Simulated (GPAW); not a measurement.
**Cost against accuracy in the optics of ZnSe (Stilleite)**

How far do the settings move the optical read-outs of ZnSe (Stilleite)?

Program: GPAW 26.7.0. Level of theory: DFT, LDA, plane-wave PAW (GPAW data sets), scalar-relativistic, RPA, optical limit. Results are calculated unless marked as measured.

## Step 1: Set-up

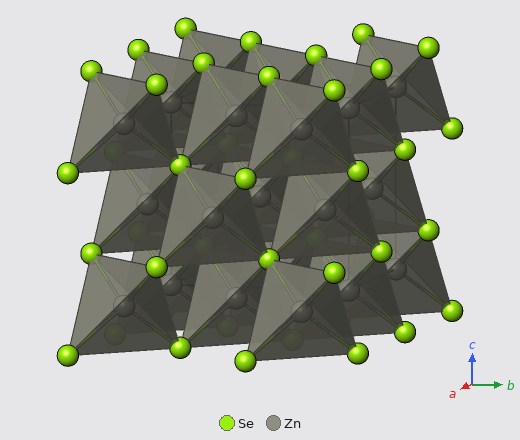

Start, viewed slightly off an axis; selenium green, zinc grey. 2×1×1 cells are drawn. This picture shows the conventional cell, with its axes. Some periodic images of atoms are drawn too.

Coordinates:

```xyz
2
Lattice="0.0000 2.8338 2.8338 2.8338 0.0000 2.8338 2.8338 2.8338 0.0000" Properties=species:S:1:pos:R:3 pbc="T T T"
Se    4.2507    4.2507    4.2507
Zn    0.0000    0.0000    0.0000
```

## Step 2: Bands for the response

At the fixed density, many empty bands are solved on the mesh of the response, since the spectrum sums over them.

This step: DFT, LDA, plane-wave PAW (GPAW data sets), scalar-relativistic, bands at fixed density (GPAW 26.7.0).

Contents of nscf.py:

```python
from ase.dft.bandgap import bandgap
from gpaw import GPAW, FermiDirac

calc = GPAW('gs.gpw').fixed_density(kpts={'size': (11, 11, 11), 'gamma': True}, nbands=50, convergence={'bands': 44},
                                    occupations=FermiDirac(0.001), txt='nscf.txt')
print('gap (eV)', bandgap(calc, output=None)[0])
print('direct gap (eV)', bandgap(calc, direct=True, output=None)[0])
print('top band over the Fermi level (eV)', min(calc.get_eigenvalues(kpt=k)[43] for k in range(len(calc.get_ibz_k_points()))) - calc.get_fermi_level())
calc.write('full.gpw', mode='all')
```

The run is started by

```sh
$ OMP_NUM_THREADS=1 python nscf.py
```

Numbers of over 12 decimals in the logs are rounded to 6 here.

Log:

```text
Diagonalizing LCAO Hamiltonian
Converting LCAO to pw mode
convergence criteria:
- Maximum integral of absolute [eigenst]ate change: 4e-08 eV^2 / valence electron
maximum number of iterations: 150

SCF iterations
|iter     |      energy | eigst |  dens |
|iter:   1||             | +3.99 |       |
|iter:   2||             | +2.76 |       |
|iter:   3||             | +1.96 |       |
[...]
|iter:  14||             | -6.50 |       |
|iter:  15||             | -7.05 |       |
|iter:  16||             | -7.53c|       |
SCF steps: 16
  __  _  _
 | _ |_)|_||  |
 |__||  | ||/\| - 26.7.0

Versions:
  Python: 3.12.14
  ASE:    3.29.0
  Numpy:  2.5.5
  Scipy:  1.18.1
  Libxc:  7.0.0

Input parameters:
  mode=PW(ecut=500.0),
  convergence={'bands': 44},
  gpts=array([21, 21, 21]),
  kpts=MonkhorstPack(size=(11, 11, 11), gamma=True),
  maxiter=150,
  nbands=50,
  occupations=Occupations(name='fermi-dirac', width=0.001, fixmagmom=False),
  parallel={},
  xc=XC(name='LDA')

--- standard output ---
gap (eV) 1.044386
direct gap (eV) 1.044386
top band over the Fermi level (eV) 40.618775
```

It took 1.7 min on 1 thread of Arm Neoverse V1, shared host; peak memory 0.2 GiB.

This step gave:

```
gap on the k-mesh      : 1.044 eV
direct gap on the mesh : 1.044 eV
```

## Step 3: Dielectric function, RPA

Transitions between filled and empty bands, summed over the zone, give the optical response, so mesh, band count and broadening shape it.

The induced potential is part of this response.

This step: DFT, LDA, plane-wave PAW (GPAW data sets), scalar-relativistic, RPA, optical limit (GPAW 26.7.0).

Contents of df.py:

```python
from gpaw.response.df import DielectricFunction

df = DielectricFunction('full.gpw', frequencies={'type': 'nonlinear', 'domega0': 0.03, 'omega2': 8},
                        ecut=50,
                        eta=0.15,
                        nbands=44,
                        txt='df.txt')
for direction in ['x']:
    df.get_dielectric_function(xc='RPA', direction=direction, filename=f'df_{direction}.csv')
```

The run is started by

```sh
$ OMP_NUM_THREADS=1 python df.py
```

Log:

```text
Using integrator: PointIntegrator
NonLinearFrequencyDescriptor(from 0.000 to 58.991 eV, 486 points)
Nonperiodic BCs:  [False False False]
Using integrator: PointIntegrator
NonLinearFrequencyDescriptor(from 0.000 to 58.991 eV, 486 points)
Nonperiodic BCs:  [False False False]

Calculating chi0 body with:
    Ground state adapter containing:
    Number of spins: 1
    Number of kpoints: 1331
    Number of irreducible kpoints: 56
    Number of completely occupied states: 9
    Number of partially occupied states: 9

    Linear response parametrization:
    q_c: [0.0, 0.0, 0.0]
[...]
Calculating chi0 optical extensions with:
    Ground state adapter containing:
    Number of spins: 1
    Number of kpoints: 1331
    Number of irreducible kpoints: 56
    Number of completely occupied states: 9
    Number of partially occupied states: 9

    Linear response parametrization:
    Number of frequency points: 486
    Planewave cutoff: 50.0
    Number of bands: 44
    Number of planewaves: 27
    Broadening (eta): 0.15
Integrating chi0 head and wings.

Symmetries of q_c:
    Direct symmetries (Uq -> q): 24
    Indirect symmetries (TUq -> q): 24
In total 48 allowed symmetries.

56 groups of equivalent kpoints. 95.792637% reduction.

Integral kind: spectral function wings
```

Run time: 12 s. Hardware: 1 thread; peak memory 0.23 GiB.

Read-outs, printed or worked out from the files:

```
electronic dielectric constant ε∞, mean over x, y and z (by symmetry where fewer were run) : 7.720
```

The Im ε, E ∥ x has structure finer than the step of the table below, so its rows give means over 0.5 eV, whole bins alone (the curve runs from 0 to 14.0 eV). Peaks (eV: height): 3.22: 7.57, 3.85: 8.37, 5.22: 11.3, 7.44: 6.27.

Sum at mesh points, not converged in k; values under the direct gap are tails of Lorentzian lines. Im ε, E ∥ x against photon energy; means over each step:

| photon energy (eV) | Im ε, E ∥ x |
| --- | --- |
| 0.5 | 0.199 |
| 1.0 | 1.23 |
| 1.5 | 0.934 |
| 2.0 | 2.08 |
| 2.5 | 2.54 |
| 3.0 | 4.83 |
| 3.5 | 5.76 |
| 4.0 | 6.88 |
| 4.5 | 6.26 |
| 5.0 | 8.76 |
| 5.5 | 10.5 |
| 6.0 | 8.26 |
| 6.5 | 4.54 |
| 7.0 | 5.70 |
| 7.5 | 5.70 |
| 8.0 | 4.25 |
| 8.5 | 3.50 |
| 9.0 | 2.64 |
| 9.5 | 2.32 |
| 10.0 | 2.03 |
| 10.5 | 1.86 |
| 11.0 | 1.46 |
| 11.5 | 1.32 |
| 12.0 | 1.36 |
| 12.5 | 1.01 |
| 13.0 | 0.914 |
| 13.5 | 0.789 |

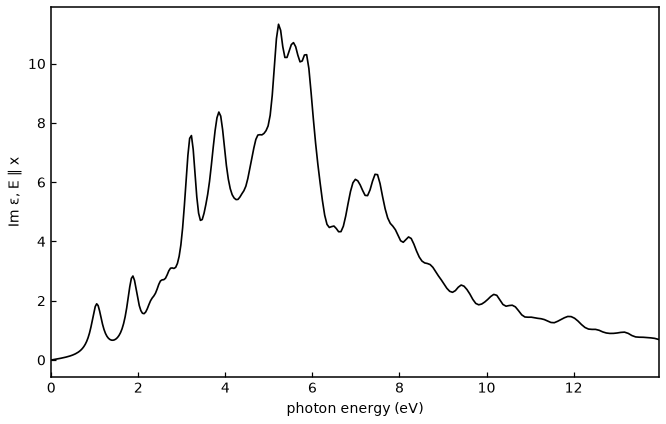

Im ε, E ∥ x against photon energy.

## Step 4: Scissors of 0.4 eV

A scissors shift moves all empty bands up rigidly, as a cheap stand-in for the quasiparticle correction.

df.py: that of step 3 with these lines changed.

```diff
@@ -6,2 +6,3 @@
                         nbands=44,
+                        eshift=0.4,
                         txt='df.txt')
```

The run is started by

```sh
$ OMP_NUM_THREADS=1 python df.py
```

Log:

```text
Using integrator: PointIntegrator
NonLinearFrequencyDescriptor(from 0.000 to 58.991 eV, 486 points)
Nonperiodic BCs:  [False False False]
Using integrator: PointIntegrator
NonLinearFrequencyDescriptor(from 0.000 to 58.991 eV, 486 points)
Nonperiodic BCs:  [False False False]

Calculating chi0 body with:
    Ground state adapter containing:
    Number of spins: 1
    Number of kpoints: 1331
    Number of irreducible kpoints: 56
    Number of completely occupied states: 9
    Number of partially occupied states: 9

    Linear response parametrization:
    q_c: [0.0, 0.0, 0.0]
[...]
Calculating chi0 optical extensions with:
    Ground state adapter containing:
    Number of spins: 1
    Number of kpoints: 1331
    Number of irreducible kpoints: 56
    Number of completely occupied states: 9
    Number of partially occupied states: 9

    Linear response parametrization:
    Number of frequency points: 486
    Planewave cutoff: 50.0
    Number of bands: 44
    Number of planewaves: 27
    Broadening (eta): 0.15
Integrating chi0 head and wings.

Symmetries of q_c:
    Direct symmetries (Uq -> q): 24
    Indirect symmetries (TUq -> q): 24
In total 48 allowed symmetries.

56 groups of equivalent kpoints. 95.792637% reduction.

Integral kind: spectral function wings
```

Run time: 12 s. Hardware: 1 thread; peak memory 0.23 GiB.

Numbers from this step:

* electronic dielectric constant ε∞, mean over x, y and z (by symmetry where fewer were run): 7.088
* main peak of Im epsilon, first axis: 5.631 eV

The Im ε has structure finer than the step of the table below, so its rows give means over 0.5 eV, whole bins alone (the curve runs from 0 to 14.0 eV). Peaks (eV: height): base run 3.22: 7.57, 3.85: 8.37, 5.22: 11.3, 7.44: 6.27; scissors of 0.4 eV 3.59: 7.59, 4.24: 8.36, 5.61: 11.3, 7.85: 6.30.

The runs together. Im ε against photon energy; means over each step:

| photon energy (eV) | base run | scissors of 0.4 eV |
| --- | --- | --- |
| 0.5 | 0.199 | 0.0802 |
| 1.0 | 1.23 | 0.334 |
| 1.5 | 0.934 | 1.29 |
| 2.0 | 2.08 | 1.27 |
| 2.5 | 2.54 | 2.02 |
| 3.0 | 4.83 | 2.76 |
| 3.5 | 5.76 | 5.49 |
| 4.0 | 6.88 | 6.11 |
| 4.5 | 6.26 | 6.38 |
| 5.0 | 8.76 | 6.70 |
| 5.5 | 10.5 | 9.41 |
| 6.0 | 8.26 | 10.4 |
| 6.5 | 4.54 | 7.20 |
| 7.0 | 5.70 | 4.62 |
| 7.5 | 5.70 | 5.83 |
| 8.0 | 4.25 | 5.50 |
| 8.5 | 3.50 | 4.14 |
| 9.0 | 2.64 | 3.33 |
| 9.5 | 2.32 | 2.52 |
| 10.0 | 2.03 | 2.24 |
| 10.5 | 1.86 | 2.07 |
| 11.0 | 1.46 | 1.77 |
| 11.5 | 1.32 | 1.43 |
| 12.0 | 1.36 | 1.34 |
| 12.5 | 1.01 | 1.30 |
| 13.0 | 0.914 | 0.985 |
| 13.5 | 0.789 | 0.910 |

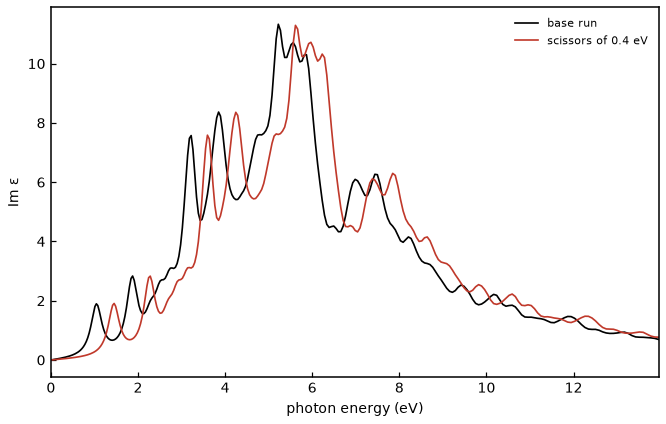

Im ε against photon energy.

ε∞ goes from 7.72 to 7.09, at about the same cost with the bands' step included (this step alone took 12 s, against 12 s).

## Step 5: Scissors of 0.8 eV

df.py: that of step 4 with these lines changed.

```diff
@@ -6,3 +6,3 @@
                         nbands=44,
-                        eshift=0.4,
+                        eshift=0.8,
                         txt='df.txt')
```

The run is started by

```sh
$ OMP_NUM_THREADS=1 python df.py
```

Log:

```text
Using integrator: PointIntegrator
NonLinearFrequencyDescriptor(from 0.000 to 58.991 eV, 486 points)
Nonperiodic BCs:  [False False False]
Using integrator: PointIntegrator
NonLinearFrequencyDescriptor(from 0.000 to 58.991 eV, 486 points)
Nonperiodic BCs:  [False False False]

Calculating chi0 body with:
    Ground state adapter containing:
    Number of spins: 1
    Number of kpoints: 1331
    Number of irreducible kpoints: 56
    Number of completely occupied states: 9
    Number of partially occupied states: 9

    Linear response parametrization:
    q_c: [0.0, 0.0, 0.0]
[...]
Calculating chi0 optical extensions with:
    Ground state adapter containing:
    Number of spins: 1
    Number of kpoints: 1331
    Number of irreducible kpoints: 56
    Number of completely occupied states: 9
    Number of partially occupied states: 9

    Linear response parametrization:
    Number of frequency points: 486
    Planewave cutoff: 50.0
    Number of bands: 44
    Number of planewaves: 27
    Broadening (eta): 0.15
Integrating chi0 head and wings.

Symmetries of q_c:
    Direct symmetries (Uq -> q): 24
    Indirect symmetries (TUq -> q): 24
In total 48 allowed symmetries.

56 groups of equivalent kpoints. 95.792637% reduction.

Integral kind: spectral function wings
```

It took 12 s on 1 thread; peak memory 0.23 GiB.

This step gave:

| Item | Value |
| --- | --- |
| electronic dielectric constant ε∞, mean over x, y and z (by symmetry where fewer were run) | 6.597 |
| main peak of Im epsilon, first axis | 6.032 eV |

The Im ε has structure finer than the step of the table below, so its rows give means over 1 eV, whole bins alone (the curve runs from 0 to 14.0 eV). Peaks (eV: height): base run 3.2: 7.57, 3.8: 8.37, 5.2: 11.3, 7.4: 6.27; scissors of 0.8 eV 4.0: 7.57, 4.7: 8.39, 6.0: 11.3, 8.3: 6.34.

The runs together. Table of Im ε by photon energy; means over each step:

| photon energy (eV) | base run | scissors of 0.8 eV |
| --- | --- | --- |
| 1 | 0.865 | 0.148 |
| 2 | 1.89 | 1.05 |
| 3 | 4.49 | 2.26 |
| 4 | 6.36 | 5.10 |
| 5 | 8.73 | 6.58 |
| 6 | 7.90 | 9.52 |
| 7 | 5.45 | 6.70 |
| 8 | 4.42 | 5.72 |
| 9 | 2.75 | 3.99 |
| 10 | 2.04 | 2.57 |
| 11 | 1.51 | 1.98 |
| 12 | 1.27 | 1.42 |
| 13 | 0.905 | 1.22 |

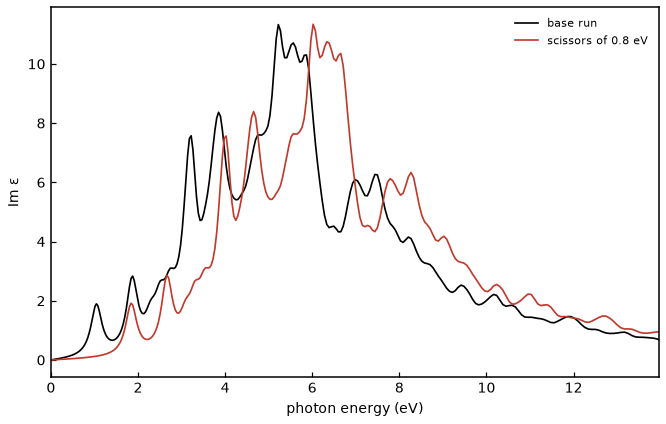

Im ε against photon energy.

ε∞ goes from 7.72 to 6.60, at about the same cost with the bands' step included (this step alone took 12 s, against 12 s).

## Step 6: Scissors of 1.2 eV

The gap is opened by hand; the transitions move up and the static response falls.

df.py: that of step 5 with these lines changed.

```diff
@@ -6,3 +6,3 @@
                         nbands=44,
-                        eshift=0.8,
+                        eshift=1.2,
                         txt='df.txt')
```

The run is started by

```sh
$ OMP_NUM_THREADS=1 python df.py
```

Log:

```text
Using integrator: PointIntegrator
NonLinearFrequencyDescriptor(from 0.000 to 58.991 eV, 486 points)
Nonperiodic BCs:  [False False False]
Using integrator: PointIntegrator
NonLinearFrequencyDescriptor(from 0.000 to 58.991 eV, 486 points)
Nonperiodic BCs:  [False False False]

Calculating chi0 body with:
    Ground state adapter containing:
    Number of spins: 1
    Number of kpoints: 1331
    Number of irreducible kpoints: 56
    Number of completely occupied states: 9
    Number of partially occupied states: 9

    Linear response parametrization:
    q_c: [0.0, 0.0, 0.0]
[...]
Calculating chi0 optical extensions with:
    Ground state adapter containing:
    Number of spins: 1
    Number of kpoints: 1331
    Number of irreducible kpoints: 56
    Number of completely occupied states: 9
    Number of partially occupied states: 9

    Linear response parametrization:
    Number of frequency points: 486
    Planewave cutoff: 50.0
    Number of bands: 44
    Number of planewaves: 27
    Broadening (eta): 0.15
Integrating chi0 head and wings.

Symmetries of q_c:
    Direct symmetries (Uq -> q): 24
    Indirect symmetries (TUq -> q): 24
In total 48 allowed symmetries.

56 groups of equivalent kpoints. 95.792637% reduction.

Integral kind: spectral function wings
```

The job ended after 12 s (1 thread; peak memory 0.23 GiB).

Read-outs, printed or worked out from the files:

| Item | Value |
| --- | --- |
| electronic dielectric constant ε∞, mean over x, y and z (by symmetry where fewer were run) | 6.200 |
| main peak of Im epsilon, first axis | 6.435 eV |

The Im ε has structure finer than the step of the table below, so its rows give means over 1 eV, whole bins alone (the curve runs from 0 to 14.0 eV). Peaks (eV: height): base run 3.2: 7.57, 3.8: 8.37, 5.2: 11.3, 7.4: 6.27; scissors of 1.2 eV 4.4: 7.56, 5.1: 8.33, 6.4: 11.4, 8.6: 6.32.

The runs together. Im ε against photon energy; means over each step:

| photon energy (eV) | base run | scissors of 1.2 eV |
| --- | --- | --- |
| 1 | 0.865 | 0.0798 |
| 2 | 1.89 | 0.802 |
| 3 | 4.49 | 1.59 |
| 4 | 6.36 | 3.94 |
| 5 | 8.73 | 6.29 |
| 6 | 7.90 | 7.83 |
| 7 | 5.45 | 9.12 |
| 8 | 4.42 | 5.19 |
| 9 | 2.75 | 4.95 |
| 10 | 2.04 | 3.03 |
| 11 | 1.51 | 2.19 |
| 12 | 1.27 | 1.65 |
| 13 | 0.905 | 1.35 |

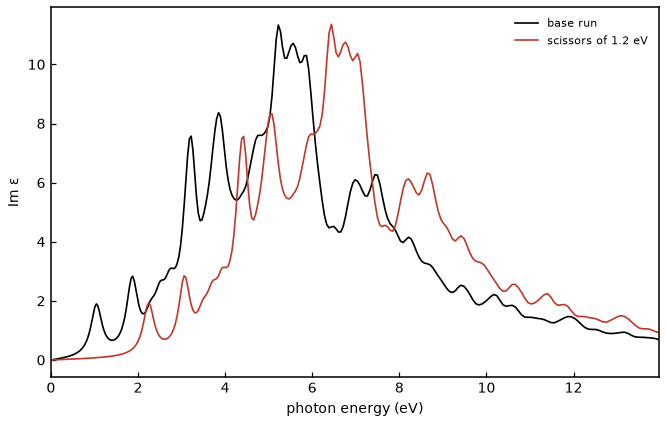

Im ε against photon energy.

ε∞ goes from 7.72 to 6.20, at about the same cost with the bands' step included (this step alone took 12 s, against 12 s).

## Step 7: Scissors of 1.6 eV

df.py: that of step 6 with these lines changed.

```diff
@@ -6,3 +6,3 @@
                         nbands=44,
-                        eshift=1.2,
+                        eshift=1.6,
                         txt='df.txt')
```

The run is started by

```sh
$ OMP_NUM_THREADS=1 python df.py
```

Log:

```text
Using integrator: PointIntegrator
NonLinearFrequencyDescriptor(from 0.000 to 58.991 eV, 486 points)
Nonperiodic BCs:  [False False False]
Using integrator: PointIntegrator
NonLinearFrequencyDescriptor(from 0.000 to 58.991 eV, 486 points)
Nonperiodic BCs:  [False False False]

Calculating chi0 body with:
    Ground state adapter containing:
    Number of spins: 1
    Number of kpoints: 1331
    Number of irreducible kpoints: 56
    Number of completely occupied states: 9
    Number of partially occupied states: 9

    Linear response parametrization:
    q_c: [0.0, 0.0, 0.0]
[...]
Calculating chi0 optical extensions with:
    Ground state adapter containing:
    Number of spins: 1
    Number of kpoints: 1331
    Number of irreducible kpoints: 56
    Number of completely occupied states: 9
    Number of partially occupied states: 9

    Linear response parametrization:
    Number of frequency points: 486
    Planewave cutoff: 50.0
    Number of bands: 44
    Number of planewaves: 27
    Broadening (eta): 0.15
Integrating chi0 head and wings.

Symmetries of q_c:
    Direct symmetries (Uq -> q): 24
    Indirect symmetries (TUq -> q): 24
In total 48 allowed symmetries.

56 groups of equivalent kpoints. 95.792637% reduction.

Integral kind: spectral function wings
```

It took 12 s on 1 thread; peak memory 0.23 GiB.

This step gave:

```
electronic dielectric constant ε∞, mean over x, y and z (by symmetry where fewer were run) : 5.867
main peak of Im epsilon, first axis                                                        : 6.832 eV
```

(Part 1 of 2 ends here.)

[Machine, clock and banner lines and Python warnings are left out of the logs.]

[Logs are printed without paths, hosts, clocks, repeated set-up lines and the standing remarks that a program may print on its own settings, such as how far it seeks lower states.]

[Hosts, paths, dates, database ids (printed as entryN), source tags and the programs' standing remarks are cut or masked in the printed files.]
